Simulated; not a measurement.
# FH4InOSi: a spread of methods and bases, part 2 of 2

Gaussian basis; the settings change from run to run. The steps go on from the part before.

## (7) HSE06/def2-mTZVP

Set apart from the defaults: unrestricted orbitals, coordinates scaled by 1.05, finite nuclei, D3(BJ) with three-body dispersion, the search for lower states set to off.

Contents of in.yaml:

```yaml
crystal:
  periodic: [false, false, false]
  atoms:
    - {symbol: O, position_ang: [-0.720578, 1.317114, -1.018033]}
    - {symbol: Si, position_ang: [0.566123, 1.073623, 0.099990]}
    - {symbol: In, position_ang: [0.162040, -1.530454, 0.639032]}
    - {symbol: F, position_ang: [-1.479225, -1.498147, -0.696254]}
    - {symbol: H, position_ang: [-1.267669, 0.470539, -1.177901]}
    - {symbol: H, position_ang: [0.427711, 1.985721, 1.360070]}
    - {symbol: H, position_ang: [1.961583, 1.353014, -0.543131]}
    - {symbol: H, position_ang: [0.350004, -3.171420, 1.336236]}
basis:
  gaussian: {orbitals: def2-mTZVP, nuclear_model: gaussian}
magnetization: {spin_polarized: true, initial_magnetization: 0}
hamiltonian: {xc: {name: HSE06}, dispersion: d3bjatm}
scf: {lower_state_search: off}
```

On the command line:

```bash
$ dft run in.yaml --threads 4 --pin off --events-out ev --progress --plain --max-ram 10444MiB
```

Standard output, shortened:

```text
Functional definition: HSE06
  name "HSE06"
  cite "Heyd, Scuseria & Ernzerhof, J. Chem. Phys. 118, 8207 (2003) doi:10.1063/1.1564060"
  cite "Krukau, Vydrov, Izmaylov & Scuseria, J. Chem. Phys. 125, 224106 (2006) doi:10.1063/1.2404663"
  cite "Heyd & Scuseria, J. Chem. Phys. 120, 7274 (2004) doi:10.1063/1.1668634"
  cite "Ernzerhof & Perdew, J. Chem. Phys. 109, 3313 (1998) doi:10.1063/1.476928"
  cite "Perdew, Burke & Ernzerhof, Phys. Rev. Lett. 77, 3865 (1996) doi:10.1103/PhysRevLett.77.3865"
  parent pbe
[...]
  # The whole range is PBE's own exchange, as in plane waves. The composition of these papers is wPBEh.
[...]
1120 factors; integrals over basis functions are off by at most 1.1e-3 eV
119 factors; integrals over basis functions are off by at most 3.6e-7 eV
[...]
mean field -17875.29286830 eV, -656.9048966012 hartree, gradient 3.1e-6 eV, S^2 0.000000; 0 other end points of the search recorded, 0 dependent functions left out
reference -17875.29292297 eV, -656.9048986105 hartree; 28, 28 occupied and 85, 85 virtual orbitals, 1120 factors
Total energy: -17875.40933285 eV, -656.9091765945 hartree
Checks for a lower state left out: stability, starts, cluster_reference, orbital_swaps, neighbouring_geometries, increment
```

It took 1.1 s on 4 threads of Intel Xeon Platinum 8488C, shared host.

⟨S²⟩ 0.000.

## (8) SVWN5/ANO-RCC-VTZP

Set apart from the defaults: charge +1, multiplicity 2, relativity set to none.

Contents of in.yaml:

```yaml
crystal:
  periodic: [false, false, false]
  atoms:
    - {symbol: O, position_ang: [-0.686264, 1.254394, -0.969555]}
    - {symbol: Si, position_ang: [0.539165, 1.022498, 0.095229]}
    - {symbol: In, position_ang: [0.154324, -1.457575, 0.608602]}
    - {symbol: F, position_ang: [-1.408785, -1.426807, -0.663099]}
    - {symbol: H, position_ang: [-1.207304, 0.448132, -1.121811]}
    - {symbol: H, position_ang: [0.407344, 1.891163, 1.295305]}
    - {symbol: H, position_ang: [1.868174, 1.288584, -0.517268]}
    - {symbol: H, position_ang: [0.333337, -3.020400, 1.272606]}
basis:
  gaussian: {orbitals: ANO-RCC-VTZP}
total_charge: 1
magnetization: {spin_polarized: true, initial_magnetization: 1}
hamiltonian: {xc: {name: SVWN5}, pseudopotentials: {relativity: none}}
```

Same command.

Standard output, shortened:

```text
Functional definition: SVWN5
  name "SVWN5"
  cite "Dirac, Proc. Camb. Phil. Soc. 26, 376 (1930) doi:10.1017/S0305004100016108"
  cite "Slater, Phys. Rev. 81, 385 (1951) doi:10.1103/PhysRev.81.385"
  cite "Vosko, Wilk & Nusair, Can. J. Phys. 58, 1200 (1980) doi:10.1139/p80-159"
[...]
1624 factors; their error is unknown
[...]
mean field -164628.36911326 eV, -6049.9809757957 hartree, gradient 2.4e-5 eV, S^2 0.751336; 6 other end points of the search recorded, 0 dependent functions left out
reference -164628.36925875 eV, -6049.9809811424 hartree; 42, 41 occupied and 176, 177 virtual orbitals, 1624 factors
WARN: the results are in doubt because the basis set is contracted for relativity, which is off
Total energy: -164628.36925875 eV, -6049.9809811424 hartree
In doubt: the basis set is contracted for relativity, which is off
```

It took 5.5 s on 4 threads of Intel Xeon Platinum 8488C, shared host; peak memory 0.69 GiB.

⟨S²⟩ 0.751. The log holds a warning on this run.

## (9) wB97M-V/ANO-RCC-VTZP

Set apart from the defaults: atoms shaken by 0.15 Å.

Contents of in.yaml:

```yaml
crystal:
  periodic: [false, false, false]
  atoms:
    - {symbol: O, position_ang: [-0.538834, 1.291085, -1.025659]}
    - {symbol: Si, position_ang: [0.589023, 0.939113, -0.121256]}
    - {symbol: In, position_ang: [-0.139089, -1.396498, 0.508322]}
    - {symbol: F, position_ang: [-1.435649, -1.405610, -0.490500]}
    - {symbol: H, position_ang: [-0.803008, 0.361718, -0.977411]}
    - {symbol: H, position_ang: [0.388191, 1.866739, 1.381551]}
    - {symbol: H, position_ang: [1.930264, 1.135472, -0.419202]}
    - {symbol: H, position_ang: [0.238054, -3.078228, 1.097572]}
basis:
  gaussian: {orbitals: ANO-RCC-VTZP}
hamiltonian: {xc: {name: wB97M-V}}
output: {forces: true}
```

Launched as before.

Standard output, shortened:

```text
Functional definition: wB97M-V
  name "wB97M-V"
  cite "Mardirossian & Head-Gordon, J. Chem. Phys. 144, 214110 (2016) doi:10.1063/1.4952647"
  cite "Becke, J. Chem. Phys. 107, 8554 (1997) doi:10.1063/1.475007"
  cite "Vydrov & Van Voorhis, J. Chem. Phys. 133, 244103 (2010) doi:10.1063/1.3521275"
  # Of w^i u^j: cxij and so on, Table III.
[...]
  gx(w, u) = 1 - cx + cx01*u + cx10*w
  gss(w, u) = css00 + css04*u^4 + css10*w + css20*w^2 + css43*w^4*u^3
  gos(w, u) = cos00 + cos10*w + (cos20 + cos21*u)*w^2 + (cos60 + cos61*u)*w^6
[...]
      + integral(e_c_pw_mod_opposite_spin*gos(b97_w_opposite, b97_u_opposite)) + vv10(b, c)
1711 factors; their error is unknown
368 factors; integrals over basis functions are off by at most 7.7e-6 eV
[...]
mean field -172741.65449062 eV, -6348.1387140316 hartree, gradient 5.4e-5 eV, S^2 0.000000; 0 other end points of the search recorded, 0 dependent functions left out
[...]
reference -172741.65458885 eV, -6348.1387176414 hartree; 42, 42 occupied and 176, 176 virtual orbitals, 1711 factors
Total energy: -172741.65458885 eV, -6348.1387176414 hartree
Relativity: scalar
Atom 0 at    -0.538834     1.291085    -1.025659 Å, force    -5.344937     1.227524    -5.026059 eV/Å
Atom 1 at     0.589023     0.939113    -0.121256 Å, force     5.203526     0.441187     9.555686 eV/Å
Atom 2 at    -0.139089    -1.396498     0.508322 Å, force    13.909261    -1.849248    10.459079 eV/Å
Atom 3 at    -1.435649    -1.405610    -0.490500 Å, force   -13.493621    -0.069525   -10.205733 eV/Å
Atom 4 at    -0.803008     0.361718    -0.977411 Å, force    -2.270192     0.069922    -1.630059 eV/Å
Atom 5 at     0.388191     1.866739     1.381551 Å, force     0.449423    -1.308027    -2.190873 eV/Å
Atom 6 at     1.930264     1.135472    -0.419202 Å, force     1.814027     0.403955    -0.849415 eV/Å
Atom 7 at     0.238054    -3.078228     1.097572 Å, force    -0.267486     1.084212    -0.112627 eV/Å
Dipole moment:     0.199712    -0.198098     0.061533 e Å
```

Run time: 17 s. Hardware: 4 threads of Intel Xeon Platinum 8488C, shared host; peak memory 1.2 GiB.

Largest force 17.501 eV/Å, dipole 1.38 D.

## (10) B2GP-PLYP/x2c-TZVPPall

This run has the search for lower states set to light.

Contents of in.yaml:

```yaml
crystal:
  periodic: [false, false, false]
  atoms:
    - {symbol: O, position_ang: [-0.686264, 1.254394, -0.969555]}
    - {symbol: Si, position_ang: [0.539165, 1.022498, 0.095229]}
    - {symbol: In, position_ang: [0.154324, -1.457575, 0.608602]}
    - {symbol: F, position_ang: [-1.408785, -1.426807, -0.663099]}
    - {symbol: H, position_ang: [-1.207304, 0.448132, -1.121811]}
    - {symbol: H, position_ang: [0.407344, 1.891163, 1.295305]}
    - {symbol: H, position_ang: [1.868174, 1.288584, -0.517268]}
    - {symbol: H, position_ang: [0.333337, -3.020400, 1.272606]}
basis:
  gaussian: {orbitals: x2c-TZVPPall}
hamiltonian: {xc: {name: B2GP-PLYP}}
scf: {lower_state_search: light}
output: {forces: true}
```

The command is unchanged.

Standard output, shortened:

```text
Functional definition: B2GP-PLYP
  name "B2GP-PLYP"
  cite "Karton, Tarnopolsky, Lamère, Schatz & Martin, J. Phys. Chem. A 112, 12868 (2008) doi:10.1021/jp801805p"
  cite "Becke, Phys. Rev. A 38, 3098 (1988) doi:10.1103/PhysRevA.38.3098"
  cite "Lee, Yang & Parr, Phys. Rev. B 37, 785 (1988) doi:10.1103/PhysRevB.37.785"
[...]
1547 factors; integrals over basis functions are off by at most 9.1e-4 eV
[...]
mean field -172721.66610348 eV, -6347.4041543527 hartree, gradient 3.5e-6 eV, S^2 0.000000; 0 other end points of the search recorded, 0 dependent functions left out
25 core orbitals not correlated: weight in the atoms' cores, before any rotation towards them, 1.000 or more for the frozen orbitals, at most 0.000 for the correlated occupied ones
reference -172721.66623143 eV, -6347.4041590547 hartree; 17, 17 occupied and 178, 178 virtual orbitals, 1547 factors
second order -28.89846100 eV of doubles, -0.00000000 eV of singles
[...]
Total energy: -172732.06967739 eV, -6347.7864786420 hartree
Relativity: scalar
Atom 0 at    -0.686264     1.254394    -0.969555 Å, force    -0.072211    -0.146516    -0.008710 eV/Å
Atom 1 at     0.539165     1.022498     0.095229 Å, force     0.176821     0.191076     0.077698 eV/Å
Atom 2 at     0.154324    -1.457575     0.608602 Å, force     0.031849    -0.104240     0.060963 eV/Å
Atom 3 at    -1.408785    -1.426807    -0.663099 Å, force    -0.028807    -0.008038    -0.020168 eV/Å
Atom 4 at    -1.207304     0.448132    -1.121811 Å, force     0.081156     0.136432     0.019233 eV/Å
Atom 5 at     0.407344     1.891163     1.295305 Å, force     0.024766    -0.129015    -0.183482 eV/Å
Atom 6 at     1.868174     1.288584    -0.517268 Å, force    -0.201014    -0.035590     0.096743 eV/Å
Atom 7 at     0.333337    -3.020400     1.272606 Å, force    -0.012560     0.095891    -0.042277 eV/Å
Dipole moment:     0.541454    -0.152229     0.487533 e Å
```

Wall time 10 s (4 threads of Intel Xeon Platinum 8488C, shared host); peak memory 0.78 GiB.

Largest force 0.272 eV/Å, dipole 3.58 D.

## (11) The runs in one table

| level | charge | multiplicity | geometry | functions | energy (eV) | time |
| --- | --- | --- | --- | --- | --- | --- |
| B97M-V/def2-SVP | 0 | 3 | relaxed | 92 | -17867.981 | 6 s |
| PBEsol/ANO-RCC-VTZP | 0 | 1 | relaxed | 218 | -172634.387 | 3 s |
| wB97M-V/STO-3G | 0 | 1 | relaxed | 50 | -167243.878 | 1.6 s |
| B3LYP5/def2-TZVPD | 0 | 1 | relaxed, point charge | 215 | -17882.147 | 1.9 s |
| B97/def2-SVPD | 0 | 1 | relaxed, point charge | 134 | -17874.247 | 2.1 s |
| HSE06/def2-mTZVP | 0 | 1 | scaled | 113 | -17875.409 | 1.1 s |
| SVWN5/ANO-RCC-VTZP | 1 | 2 | relaxed | 218 | -164628.369 | 5.5 s |
| wB97M-V/ANO-RCC-VTZP | 0 | 1 | shaken | 218 | -172741.655 | 17 s |
| B2GP-PLYP/x2c-TZVPPall | 0 | 1 | relaxed | 220 | -172732.070 | 10 s |

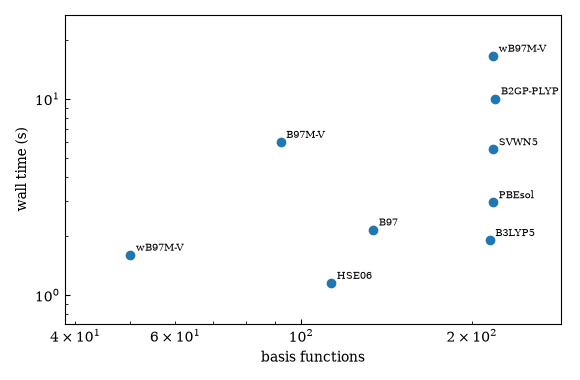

Wall time against the number of basis functions (shared host).

## (12) Summary of results

The summary covers parts 1 to 2.

| quantity | value |
| --- | --- |
| runs | 9 |
| quickest | HSE06/def2-mTZVP, 1.1 s |
| slowest | wB97M-V/ANO-RCC-VTZP, 17 s |
| spread of total energies, same state and geometry | 5488.2 eV |

In words: Run time spans a factor of 14, from HSE06/def2-mTZVP to wB97M-V/ANO-RCC-VTZP. The jobs differ in tasks and options as well as level. The totals spread over 5488 eV; they can't be compared across methods or bases. Some of these runs are scalar-relativistic and others not, which shifts the totals of all-electron atoms past neon by several eV an atom and more; core potentials, where a basis has them, take the core out of the total altogether. At the PBE0-D4/def2-TZVP geometry and in the same state, the sound runs without point charges leave forces up to 0.27 eV/Å (B2GP-PLYP/x2c-TZVPPall), against 17.5 eV/Å where the atoms were moved.
